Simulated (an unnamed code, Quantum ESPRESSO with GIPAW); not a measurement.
# Solid-state NMR of AlPO4 by GIPAW, part 2 of 2

Wanted: NMR shieldings and quadrupolar couplings for each site of AlPO4.

Quantum ESPRESSO with GIPAW; PBEsol.

So far. Step 3 (Magnetic response): An axis of order three or more runs through P, Al and O(2), so two principal values coincide and the skew is ±1. In this run the largest span is that of O(1) (site symmetry m), with principal values 170.6, 171.6 and 270.7 ppm.

## 4. Field gradients

Level of this step: DFT, PBEsol, plane-wave PAW, default files, scalar-relativistic, field gradients (unnamed code).

27Al and 17O have a quadrupole moment, which couples to the field gradient and broadens the lines. The gradient is a property of the ground-state density and needs no response; it is taken from a second code that counts the whole PAW charge. C_Q = eQV_zz/h, with Q = 0.1466 barn for 27Al, -0.02558 barn for 17O.

This step: DFT, PBEsol, plane-wave PAW, default files (PAW set soft_2), scalar-relativistic, field gradients (unnamed code), on the same atoms.

input.yaml reads:

```yaml
crystal:
  lattice:
    - [5.0976, 0.0, 0.0]
    - [-2.5488, 4.4146510983, 0.0]
    - [0.0, 0.0, 8.3441]
  atoms:
    - { symbol: P, position: [0.6666666667, 0.3333333333, 0.9368545821] }
    - { symbol: P, position: [0.3333333333, 0.6666666667, 0.4368545821] }
    - { symbol: Al, position: [0.6666666667, 0.3333333333, 0.5623040349] }
    - { symbol: Al, position: [0.3333333333, 0.6666666667, 0.0623040349] }
    - { symbol: O, position: [0.491473264, 0.9829465279, 0.4961357958] }
    - { symbol: O, position: [0.9829465279, 0.491473264, 0.9961357958] }
    - { symbol: O, position: [0.491473264, 0.508526736, 0.4961357958] }
    - { symbol: O, position: [0.508526736, 0.0170534721, 0.9961357958] }
    - { symbol: O, position: [0.0170534721, 0.508526736, 0.4961357958] }
    - { symbol: O, position: [0.508526736, 0.491473264, 0.9961357958] }
    - { symbol: O, position: [0.6666666667, 0.3333333333, 0.7592339956] }
    - { symbol: O, position: [0.3333333333, 0.6666666667, 0.2592339956] }
kpoints:
  mp_grid: { grid: [4, 4, 2] }
scf:
  occupations: { method: fixed }
hamiltonian:
  xc: pbesol
output:
  forces: false
  stress: false
  efg: { quadrupole_moments_barn: { Al: 0.1466, O: -0.02558 } }
  write_density: true
  write_potential: true
  elf: true
  volumetric_format: npy
```

Run with:

```
$ dft run input.yaml --threads 4 --pin off --max-ram 8192MiB --backend cpu --events-out ev --progress --plain --runs-dir out
```

The log of the run:

```text
[... set-up, SCF cycles and energies left out ...]
--- PAW observables at the nuclei: V_zz in 10²¹ V/m², potentials from the cell's mean, atoms counted from 1 ---
  atom   1  P  V_zz =    +0.021276   η = 0.0000   by run symmetry: allowed
  atom   2  P  V_zz =    +0.021276   η = 0.0000   by run symmetry: allowed
  atom   3  Al V_zz =    -0.011382   η = 0.0000   by run symmetry: allowed   C_q = -0.0403 MHz
  atom   4  Al V_zz =    -0.011382   η = 0.0000   by run symmetry: allowed   C_q = -0.0403 MHz
  atom   5  O  V_zz =    +9.225403   η = 0.0044   by run symmetry: allowed   C_q = -5.7061 MHz
  atom   6  O  V_zz =    +9.225403   η = 0.0044   by run symmetry: allowed   C_q = -5.7061 MHz
  atom   7  O  V_zz =    +9.225403   η = 0.0044   by run symmetry: allowed   C_q = -5.7061 MHz
  atom   8  O  V_zz =    +9.225403   η = 0.0044   by run symmetry: allowed   C_q = -5.7061 MHz
  atom   9  O  V_zz =    +9.225403   η = 0.0044   by run symmetry: allowed   C_q = -5.7061 MHz
  atom  10  O  V_zz =    +9.225403   η = 0.0044   by run symmetry: allowed   C_q = -5.7061 MHz
  atom  11  O  V_zz =    +9.217926   η = 0.0000   by run symmetry: allowed   C_q = -5.7015 MHz
  atom  12  O  V_zz =    +9.217926   η = 0.0000   by run symmetry: allowed   C_q = -5.7015 MHz
--- Band table (eV; the first three rows and the last of 8) ---
  k-point 0: bands = ["-20.2500", "-20.0660", "-17.6659", "-17.2632", "-17.2632", "-17.2605", "-17.2470", "-17.2470", "-9.4566", "-8.4435", "-6.1016", "-5.6965", "-5.6947", "-5.6947", "-5.4343", "-5.4343", "-2.7870", "-2.3953", "-2.3953", "-2.0952", "-2.0952", "-1.7291", "-1.7291", "-1.7010", "-1.7010", "-1.6811", "-0.2801", "-0.2801", "0.6331", "0.6331", "0.6652", "0.6720", "6.4280", "8.7935", "9.0903", "9.3479", "10.0279", "10.0279", "10.2733", "11.0712", "11.0712", "11.1935", "12.5051", "13.1677"]
  k-point 1: bands = ["-20.1634", "-20.1634", "-17.4613", "-17.4613", "-17.2551", "-17.2551", "-17.2551", "-17.2551", "-8.9973", "-8.9973", "-5.8594", "-5.8594", "-5.5682", "-5.5682", "-5.5682", "-5.5682", "-2.2748", "-2.2748", "-2.2748", "-2.2748", "-2.2409", "-2.2409", "-1.7052", "-1.7052", "-1.7052", "-1.7052", "0.1884", "0.1884", "0.1884", "0.1884", "0.6689", "0.6689", "7.1835", "7.1835", "9.6927", "9.6927", "10.6036", "10.6036", "10.6036", "10.6036", "11.1097", "11.1097", "12.2411", "12.2411"]
  k-point 2: bands = ["-20.1704", "-20.0223", "-17.7368", "-17.4318", "-17.2811", "-17.2697", "-17.2660", "-17.2533", "-9.0317", "-8.0608", "-6.5511", "-5.8719", "-5.5773", "-5.5672", "-5.2985", "-5.2334", "-2.7946", "-2.4913", "-2.3519", "-2.1973", "-2.1538", "-1.9720", "-1.8946", "-1.6836", "-1.6284", "-1.5505", "-0.5022", "-0.3401", "0.2234", "0.2825", "0.3039", "0.6425", "7.1144", "9.1138", "9.6633", "9.8007", "10.1525", "10.6162", "10.7023", "10.8795", "11.1219", "11.6322", "12.0666", "12.3088"]
  k-point 7: bands = ["-20.0305", "-20.0305", "-17.7189", "-17.7189", "-17.2758", "-17.2758", "-17.2716", "-17.2716", "-8.1332", "-8.1332", "-6.4950", "-6.4950", "-5.3151", "-5.3151", "-5.2578", "-5.2578", "-2.6278", "-2.6278", "-2.5155", "-2.5155", "-2.0276", "-2.0276", "-1.8864", "-1.8864", "-1.6137", "-1.6137", "-0.3625", "-0.3625", "-0.0399", "-0.0399", "0.1233", "0.1233", "8.7156", "8.7156", "9.9767", "9.9767", "10.3024", "10.3024", "11.1403", "11.1403", "12.0786", "12.0786", "12.1897", "12.1897"]

[the lines on potentials at the nuclei are left out]
```

The job ended after 2.2 s (4 threads of Arm Neoverse V1, shared host; peak memory 0.47 GiB; 7.7 s of CPU time).

gipaw.x (job efg) gives them too; on PAW files it lacks the augmentation charge of neighbouring atoms. V_zz in 10²¹ V/m²:

| site | unnamed code | gipaw.x | η_Q, first | η_Q, second |
| --- | --- | --- | --- | --- |
| P | 0.021 | 0.027 | 0.00 | 0.00 |
| Al | -0.011 | -0.010 | 0.00 | 0.00 |
| O(1) | 9.225 | 8.488 | 0.00 | 0.01 |
| O(2) | 9.218 | 8.484 | 0.00 | 0.00 |

Gradients over 0.05 agree within 8 %.

Among nuclei of half-integer spin the second-order effect is largest for 17O on O(1) (spin 5/2, C_Q -5.71 MHz): at 9.4 T it moves the centre of gravity of the MAS line by -66 ppm from δ_iso, and by a quarter of that at twice the field, by δ_Q = −(3/40)(C_Q/ν0)²(1 + η²/3)[I(I+1) − 3/4]/[I²(2I−1)²] × 10⁶ ppm with ν0 = 54.3 MHz.

## 5. NMR parameters by site

Covalently bonded atoms count as neighbours within 1.18 times the sum of their radii. Otherwise a cation's neighbours lie within 1.2 times its shortest bond (1.3 for large cations, each anion's radius taken off where they differ), and an anion's are the cations that count it.

| site | atom no. | atoms in cell | surroundings | bonds (Å) | σ_iso (ppm) | C_Q (MHz) | η_Q |
| --- | --- | --- | --- | --- | --- | --- | --- |
| P | 1 | 2 | PO4, Q4(4Al) | 1.481 | 341.0 | - | - |
| Al | 3 | 2 | AlO4 | 1.643 | 506.3 | -0.04 | 0.00 |
| O(1) | 5 | 6 | bridging Al-O-P, 180° | 1.48 to 1.64 | 204.3 | -5.71 | 0.00 |
| O(2) | 11 | 2 | bridging Al-O-P, 180° | 1.48 to 1.64 | 203.9 | -5.70 | 0.00 |

The 2 O sites spread over 0.4 ppm in shielding, from O(2) (least shielded) to O(1).

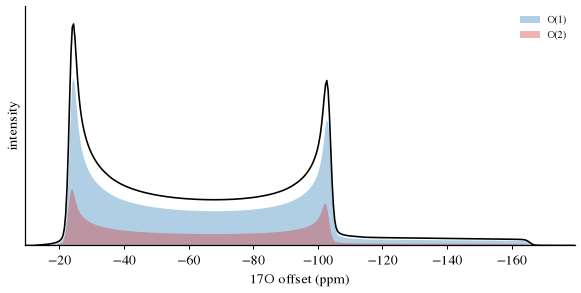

Simulated spectrum: 17O fast MAS, 9.4 T (54.3 MHz), central transition to second order, lines broadened by 2.0 ppm; the axis counts ppm from the isotropic position of O(1), as −Δσ; rigid lattice, with dipolar and J couplings and satellite transitions left out. Most prominent maxima (ppm: height): -24.4: 1.00, -102.8: 0.74.

## 6. Other settings and structures

Each row names what was changed: another functional shows how far the paramagnetic term hangs on the exchange-correlation form.

Changes of σ_iso (ppm) against the run above (PBEsol, cutoffs 55 and 330 Ry, mesh 3×3×2).

```
     run  f-sum miss     P    Al  O(1)  O(2)
Wu-Cohen       0.046  -1.8  +0.2  +0.8  +0.7
```

## 7. Outcome

```json
{
  "31P shielding without shape term": "341.0 ppm",
  "27Al shielding without shape term": "506.3 ppm",
  "27Al size of C_Q": "0.04 MHz",
  "17O shielding without shape term": "203.9, 204.3 ppm",
  "17O size of C_Q": "5.70, 5.71 MHz"
}
```

In words: 31P has one site (PO4, Q4(4Al)), with isotropic shielding 341.0 ppm (shape term left out). A shift needs a reference, δ = σ_ref − σ, fixed on measured compounds; with this compound left out, the line does not reach these shieldings, so none is given. A finer mesh and a higher cutoff were not carried through on these files. The largest change with the functional is 1.8 ppm in absolute shielding; part of that drops out once each functional has its own reference line. In PBE checks against another PAW code, field gradients made this way came out 2 to 6 % larger on O (three silicas and corundum) and 10 % smaller on Al (corundum alone). This build of gipaw.x prints that it is not audited and that its numbers are no references by themselves. It also reports spline_ps as false although the input sets it; why was not traced.

[Banner, clock, file and message-heading lines were taken out of the pw.x and gipaw.x logs.]

[Logs are printed without paths, hosts, clocks, repeated set-up lines and the standing remarks that a program may print on its own settings, such as how far it seeks lower states.]

[Hosts, paths, dates, database ids (printed as entryN), source tags and the programs' standing remarks are cut or masked in the printed files.]

[Where no reference line passes its bar on scatter, no shift is given, so a measured shift of this compound may stand uncompared.]

[This study's Quantum ESPRESSO runs used a patched development version (8.0dev).]
